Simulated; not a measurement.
# AgRhO₂: infrared lines

AgRhO₂ (space group R3̄m, No. 166), a = 3.024 Å and c = 18.342 Å. The modes were computed with LDA by linear response (a plane-wave cutoff of 420 eV and 15 × 15 × 15 k-points), at the computed lattice constants. Each line is drawn with a width of 8 cm⁻¹, chosen for the plot; the lines are those of transverse modes, and the longitudinal ones of polar modes lie higher.

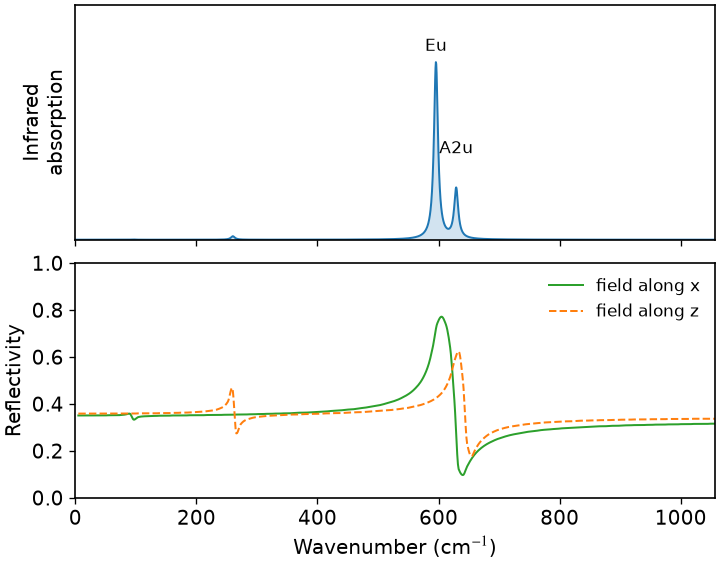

The primitive cell has four atoms, so there are 9 optical modes at the zone centre; they fall on six frequencies. In the infrared spectrum the Eu mode at 595.7 cm⁻¹ stands out. The reflectivity treats each mode as an oscillator whose damping is assumed to be 2 % of its frequency.

| frequency (cm⁻¹) | modes | symmetry | infrared (strongest = 100) |
| --- | --- | --- | --- |
| 95.4 | 2 | Eu | 0.1 |
| 260.2 | 1 | A2u | 1.9 |
| 507.1 | 2 | Eg | 0 |
| 593.8 | 1 | A1g | 0 |
| 595.7 | 2 | Eu | 100 |
| 629.1 | 1 | A2u | 28 |

The run says nothing on whether this crystal structure is the stable one.

Measured cost: 28 min on 2 threads of Intel Xeon Platinum 8375C at 2.90GHz (Ice Lake), shared host (DFPT phonons, LDA, AgRhO2, 4 atoms, k-mesh 15×15×15, cutoff 420 eV).
